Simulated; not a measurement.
**AlH4 (doublet): inputs that go wrong at distance Al1–H4 along a hydrogen transfer = 2.081 Å**

1 input is run for AlH4 (doublet) as typed; the log has to tell whether the result can be used and what must change.

Computed with an electronic-structure code, Gaussian basis. Level: the settings change from run to run.

6 further runs of the same task are left out: 1 for a mislabelled method, 4 that didn't finish, 1 set aside as unsound or not needed.

### 1 What is computed

The geometry derives from fragments relaxed apart (PBE0/def2-TZVP) and kept rigid, so it is no stationary point. A hydrogen atom is moved between rigid fragments.

5 atoms, charge 0, spin multiplicity 2.

Atoms are counted from 1 here; the program's logs count them from 0.

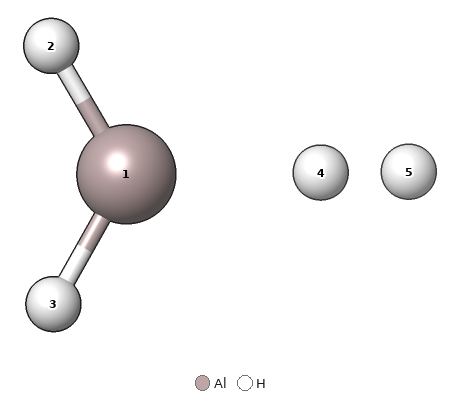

The structure; aluminium light grey, hydrogen white; atoms are numbered from 1 in the order of the file.

### 2 Attempt 1

in.yaml

```yaml
crystal:
  periodic: [false, false, false]
  atoms:
    - {symbol: Al, position_ang: [-0.114373, 0.000000, 0.000000]}
    - {symbol: H, position_ang: [-0.907297, 1.373384, 0.000000]}
    - {symbol: H, position_ang: [-0.907297, -1.373384, 0.000000]}
    - {symbol: H, position_ang: [1.966627, 0.000000, 0.000000]}
    - {symbol: H, position_ang: [2.909627, 0.000000, 0.000000]}
basis:
  gaussian: {orbitals: def2-SVP}
magnetization: {spin_polarized: false, initial_magnetization: 1}
correlation: {active_space: {ras: {orbitals: [3, 1, 29], electrons: 8, max_holes: 2, max_particles: 2}, fixed_orbitals: true}}
```

The run is started by

```
> dft run in.yaml --threads 1 --pin off --events-out ev --progress --plain --max-ram 2393MiB
```

The log of the run:

```text
Functional definition: HF
  name "HF"
  cite "Fock, Z. Phys. 61, 126 (1930) doi:10.1007/BF01340294"
  parent pbe
  exchange = exact_x
  correlation = 0
366 factors; integrals over basis functions are off by at most 1.5e-3 eV
mean field evaluation 1: about -6640.0507 eV, gradient 7.7e0 eV
mean field evaluation 2: about -6640.0601 eV, gradient 7.8e0 eV
mean field evaluation 4: about -6640.6202 eV, gradient 4.3e-1 eV
mean field evaluation 8: about -6640.6237 eV, gradient 1.8e-3 eV
mean field evaluation 16: about -6640.4948 eV, gradient 1.6e0 eV
mean field -6640.62371301 eV, -244.0384202767 hartree, gradient 4.6e-6 eV, S^2 0.750000; 2 other end points of the search recorded, 0 dependent functions left out
reference -6640.62371301 eV, -244.0384202767 hartree; 9, 8 occupied and 29, 30 virtual orbitals, 366 factors
Error: 8 electrons in 33 orbitals form no window around the highest filled level of the reference
```

Wall time 0.21 s (1 thread of AMD EPYC 7R43, shared host).

**Diagnosis.** The run stopped with an error. The electron count of the restricted space is wrong. Cure: count the correlated electrons again.

### 3 Summary

| attempt | level | ended | cause | time |
| --- | --- | --- | --- | --- |
| 1 | CISD/def2-SVP | stopped by an error | the electron count of the restricted space is wrong | 0.21 s |

1 stopped by an error.
